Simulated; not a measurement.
**Run report: C$_{2}$H$_{6}$, single-point calculation**

The run: single-point calculation of C$_{2}$H$_{6}$. Method and program: RHF-CCSD(T), frozen core/def2-TZVPP.

The geometry comes from this level: PBE0-D4/def2-TZVP.

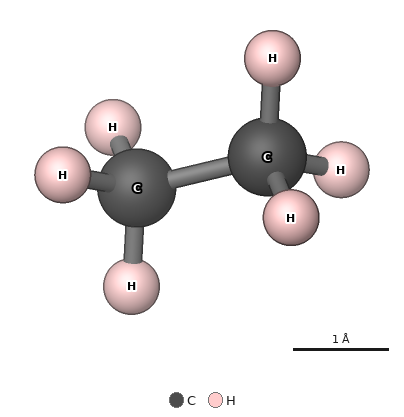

Fig. 1: The input geometry (ball-and-stick view, seen at a tilt). Bond lengths as drawn: C–C 1.52 Å and C–H 1.09 Å.

**Input file**
```yaml
crystal:
  periodic: [false, false, false]
  atoms:
    - {symbol: C, position_ang: [0.259337, -0.722733, 1.278167]}
    - {symbol: C, position_ang: [0.461513, -1.897523, 0.337537]}
    - {symbol: H, position_ang: [0.886004, 0.126692, 0.995960]}
    - {symbol: H, position_ang: [-0.778498, -0.381047, 1.272204]}
    - {symbol: H, position_ang: [0.510969, -0.988177, 2.307790]}
    - {symbol: H, position_ang: [-0.167187, -2.745878, 0.618419]}
    - {symbol: H, position_ang: [1.498723, -2.241173, 0.345225]}
    - {symbol: H, position_ang: [0.211898, -1.631036, -0.692306]}
basis:
  gaussian: {orbitals: def2-TZVPP}
correlation: {method: ccsd_t}
```

Hardware: 8 threads of Arm Neoverse V1, 23 GiB of memory available, shared host.

Command:
```bash
dft run in.yaml --threads 8 --pin off --events-out ev --progress --plain --max-ram 19148MiB
```

**Log**
```
Functional definition: HF
  name "HF"
  cite "Fock, Z. Phys. 61, 126 (1930) doi:10.1007/BF01340294"
  parent pbe
  exchange = exact_x
  correlation = 0
822 factors; integrals over basis functions are off by at most 1.0e-3 eV
mean field evaluation 1: about -2154.8501 eV, gradient 2.8e1 eV
mean field evaluation 2: about -2154.8520 eV, gradient 2.8e1 eV
mean field evaluation 4: about -2156.7999 eV, gradient 2.4e0 eV
mean field evaluation 8: about -2156.8219 eV, gradient 3.5e-4 eV
mean field evaluation 16: about -2156.8214 eV, gradient 2.7e-1 eV
mean field -2156.82191231 eV, -79.2617433312 hartree, gradient 1.3e-6 eV, S^2 0.000000; 0 other end points of the search recorded, 0 dependent functions left out
2 core orbitals not correlated: weight in the atoms' cores, before any rotation towards them, 1.000 or more for the frozen orbitals, at most 0.000 for the correlated occupied ones
reference -2156.82191231 eV, -79.2617433312 hartree; 7, 7 occupied and 137, 137 virtual orbitals, 822 factors
second order -10.04157645 eV of doubles, -0.00000000 eV of singles
cycle   1  -10.61245877 eV  change   -5.7e-1 eV  update   5.7e-2
cycle   2  -10.86636451 eV  change   -2.5e-1 eV  update   1.6e-2
cycle   3  -10.89446336 eV  change   -2.8e-2 eV  update   5.0e-3
cycle   4  -10.89430955 eV  change    1.5e-4 eV  update   1.2e-3
cycle   5  -10.89441455 eV  change   -1.0e-4 eV  update   2.6e-4
cycle   6  -10.89444895 eV  change   -3.4e-5 eV  update   7.5e-5
cycle   7  -10.89445264 eV  change   -3.7e-6 eV  update   1.7e-5
```

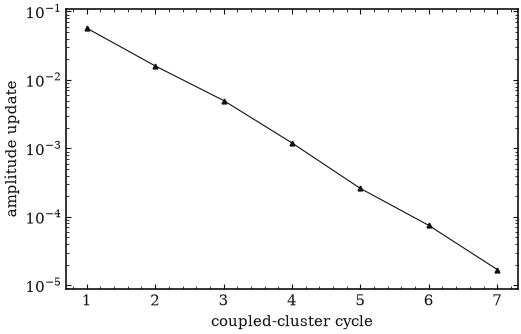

Fig. 2: Convergence of the coupled-cluster equations: amplitude update against the coupled-cluster cycle. The residual falls at every step.

```
perturbative correction -0.36279064 eV, -0.0133323101 hartree
Total energy: -2168.07915559 eV, -79.6754393912 hartree
```

**Summary**

```tsv
quantity	value
outcome	converged
total energy	−2168.0792 eV
mean-field energy	−2156.8219 eV
CCSD correlation	−10.8945 eV
(T) correction	−0.3628 eV
T1 diagnostic	0.008
SCF solution under orbital rotations	stable
wall time	2.4 s (CPU time 17 s)
peak memory	0.91 GiB
```
